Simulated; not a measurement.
## Run report: NbH2, single-point calculation

System: NbH2 (3 atoms in the cell).
Method: DFT PBEsol, scalar-relativistic, plane waves, PAW, no spin polarisation.

The structure derives from an entry of the Crystallography Open Database. Figures and captions count atoms from 1; the log counts them from 0 in places.

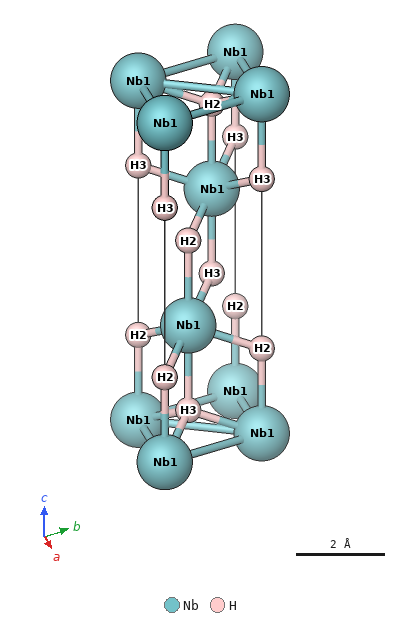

**Figure 1.** The structure (ball-and-stick view of the cell 3 times as large as that of the calculation, set on its symmetry axes, seen at an oblique angle; atoms are numbered from 1 in the order of the input).

## The input
```yaml
crystal:
  lattice:
    - [0.1814386213, 2.2911900322, 2.2911900322]
    - [2.2911900322, 0.1814386213, 2.2911900322]
    - [2.2911900322, 2.2911900322, 0.1814386213]
  atoms:
    - { symbol: Nb, position: [0.0, 0.0, 0.0] }
    - { symbol: H, position: [0.25, 0.25, 0.25] }
    - { symbol: H, position: [0.75, 0.75, 0.75] }
basis:
  ecutwfc: 520.0
kpoints:
  mp_grid: { grid: [16, 16, 16] }
hamiltonian:
  xc: pbesol
  pseudopotentials: { kind: paw }
scf:
  occupations: { method: gaussian, width: 0.15 }
output:
  forces: true
  stress: true
  eigenvalues: true
```

Run as:
```bash
dft run input.yaml --threads 1 --pin off --max-ram 2048MiB --backend cpu --events-out ev --progress --plain --runs-dir out
```

## The program's output
```
Engine: dft, aarch64-unknown-linux-gnu
Pseudopotentials: kind: paw
Pseudopotential: Nb, paw, valence charge 13, recommended cutoff 420 eV (normal), Nb.paw
Pseudopotential: H, paw, valence charge 1, recommended cutoff 420 eV (normal), H.paw
Functional definition: PBEsol
  exchange = pbesol_x
  correlation = pbesol_c
Crystal: 3 atoms, lattice volume = 21.204 Å³
Basis set: ecut = 520 eV, 563 PW (Γ), exchange–correlation on 50×50×50 points (8 copies of the dense FFT grid, shifted against one another)
Bands: 12, of which v1, the nominal top of the filled ones, is band 8 counted from 1 (7 counted from 0)
Symmetry: 12 space group operations
Space group: R-3m (ITA 166), of the structure as read, at distance tolerance 2.8e-5 Å
k-points: 417 of 4096
Non-local potential: Nb, projectors of the file, l = 0: 3, l = 1: 2, l = 2: 2, l = 3: 1
Non-local potential: H, projectors of the file, l = 0: 2, l = 1: 1
PAW form: soft (Blöchl's): semilocal exchange-correlation on the pseudo side does not see the compensation charge
PAW frozen core: Nb, regenerated for the run's functional, and the local potential with it (the file was generated under x = pbe(κ = 0.804, μ = 0.2195149727645171), c = pbe(β = 0.06672455060314922))
PAW one-centre angular grid: Nb, 590 points (default); XC on 64 Gauss nodes
PAW one-centre angular grid: H, 110 points (default); XC on 64 Gauss nodes
Initial density: superposition of atomic densities (neutral atoms: chi_scale 0, normalization atom), corrected by the library's trained network
Initial wavefunctions: pseudopotential atomic-orbital guess
Functional: x = pbesol(κ = 0.804, μ = 0.12345679012345678), c = pbesol(β = 0.046)
SCF iter   1: F=—  HF=-4527.375913 eV  |F-HF|=—  |Δ(HF+E_count)|=         —  Δρ=7.69e-3  dr2=6.23e-3  ethr=1.77e-3  ⟨swp⟩=5.0  Hψ=27439  notcnv=0
preconditioner: auto → none  [metal: Δε(μ)=0.019 eV  Ē_g=9.611 eV  σ=0.150 eV  W_gap=0.07  n_scr=8 (ndim 8)  ℏωp=21.3 eV  f_vac=0.000  D(μ)=0.93/eV (n_scr^D=8)  sad-step TF]
SCF iter   2: F=—  HF=-4527.374828 eV  |F-HF|=—  |Δ(HF+E_count)|=   1.09e-3  Δρ=4.11e-3  dr2=1.77e-3  ethr=4.16e-5  ⟨swp⟩=1.1  Hψ=8443  notcnv=0
SCF iter   3: F=—  HF=-4527.374479 eV  |F-HF|=—  |Δ(HF+E_count)|=   3.49e-4  Δρ=2.34e-4  dr2=9.17e-6  ethr=1.18e-5  ⟨swp⟩=2.0  Hψ=5607  notcnv=0
SCF iter   4: F=—  HF=-4527.374478 eV  |F-HF|=—  |Δ(HF+E_count)|=   8.29e-7  Δρ=8.12e-5  dr2=7.58e-7  ethr=6.11e-8  ⟨swp⟩=2.2  Hψ=7481  notcnv=0
iter 5 did not close the SCF: its close was put off for the readings that it lacked (scf_convergence_deferred on its scf_iter line)
SCF iter   5: F=-4527.374478 eV  HF=-4527.374478 eV  |F-HF|=2.47e-10  |Δ(HF+E_count)|=   4.50e-8  Δρ=1.59e-5  dr2=1.50e-8  ethr=5.05e-9  ⟨swp⟩=2.2  Hψ=7698  notcnv=0
SCF iter   6: F=-4527.374478 eV  HF=-4527.374478 eV  |F-HF|=1.76e-10  |Δ(HF+E_count)|=   1.95e-9  Δρ=3.82e-6  dr2=8.51e-10  ethr=1.00e-10  ⟨swp⟩=2.6  Hψ=16310  notcnv=0
SCF 1 converged in 6 iterations: F = -4527.374478 eV  dr2 = 8.51e-10
  greatest PAW one-centre occupation: 0.998 electrons in one spin orbital (limit 2), on the Nb atom at site 0 (counted from 0), in its partial waves of l = 0
SCF converged after 6 iterations
Free energy (F): -4527.374478 eV
Harris-Foulkes:  -4527.374478 eV  (|F-HF|=1.76e-10)
Internal energy: -4527.363939 eV  (E = F + TS)
E sigma→0 (E₀):  -4527.369208 eV
Entropy (-TS):   -0.010540 eV (-3.513 meV/atom)
Fermi energy:    17.106293 eV
--- Per-component energies (eV) ---
  E_band       = -75.536433
  E_kinetic    = 430.259641
  E_local      = -749.728469  (includes V_loc(G=0)·N_el)
  E_nonlocal   = 124.496898
  E_hartree    = 234.893636
  E_xc         = -195.512567
  E_vxc        = -240.042936  (∫ρ·V_xc dr)
  E_paw        = -3019.067476  (= ΣΔE_a)
  E_vpaw       = -110.307996  (= ΣTr[D̂ρ^β])
  E_aug_tail   = -0.000694  (compensation charges beyond the density's cutoff)
  E_ewald      = -1352.893617
  E_core_change = 0.188709  (= ΣΔE_core)
  E_smearing   = -0.010540  (= −TS)
  E_closure    = 0.000000  (closes the sum)
  Σ components = -4527.374478   (vs F -4527.374478, Δ=0.00e0)
--- Forces (eV/Å), atoms counted from 1 ---
  atom   1  Nb    -0.00000000     0.00000000    -0.00000000
  atom   2  H     -0.44721029    -0.44721029    -0.44721029
  atom   3  H      0.44721029     0.44721029     0.44721029
  max |Σ_I F_I| component: 5.55e-17 eV/Å
--- Stress (GPa, compression-positive) ---
       23.314043     -13.992894     -13.992894
      -13.992894      23.314043     -13.992894
      -13.992894     -13.992894      23.314043
  P = ⅓ Tr σ = 23.3140 GPa (233.140 kbar)
--- Band table (eV; the first three rows and the last of 417) ---
  k-point 0: bands = ["-38.0629", "-13.9372", "-13.6405", "-13.6405", "5.8708", "14.5692", "15.8535", "15.9489", "15.9489", "18.7676", "18.7676", "29.5363"]
  k-point 1: bands = ["-38.0561", "-13.9401", "-13.6894", "-13.6487", "6.0059", "14.3168", "14.8443", "16.0462", "17.3291", "18.6983", "18.7676", "29.0100"]
  k-point 2: bands = ["-38.0369", "-13.9532", "-13.8220", "-13.6721", "6.3889", "13.2093", "14.9297", "16.3140", "18.0131", "18.5347", "19.4852", "27.6425"]
  k-point 416: bands = ["-37.9785", "-14.6908", "-13.7032", "-13.7032", "8.1921", "11.4492", "15.9574", "15.9574", "20.0010", "20.0010", "22.8313", "23.0963"]
```

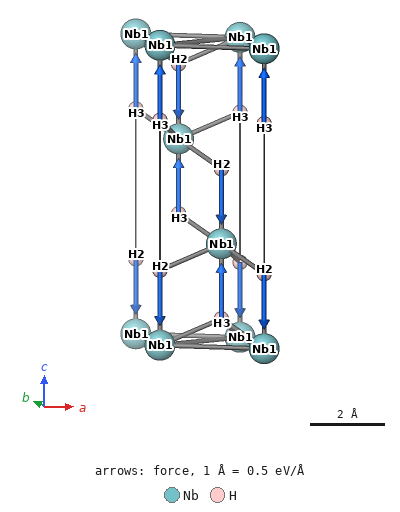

**Figure 2.** Forces on the atoms as blue arrows (ball-and-stick view of the cell 3 times as large as that of the calculation, set on its symmetry axes, seen slightly off an axis; atoms are numbered from 1 in the order of the input). The largest act on H2, H3 (0.77 eV/Å). The geometry is not a stationary point of this energy.

## Key numbers

```tsv
quantity	value
outcome	converged
space group (tolerance 0.01 Å)	R-3m (166)
electrons treated	15
free energy	−4527.3745 eV
Fermi energy	17.106 eV
gap on the k-point mesh	none (metallic)
pressure	23.31 GPa
largest force (length of the vector)	0.775 eV/Å
hardware	1 thread of Arm Neoverse N1, 98 GiB of memory available, shared host
wall time	12 s
peak memory	0.4 GiB
```

## Remarks

The cell is under a pressure of 23 GPa at this level, so it is not at its equilibrium volume.
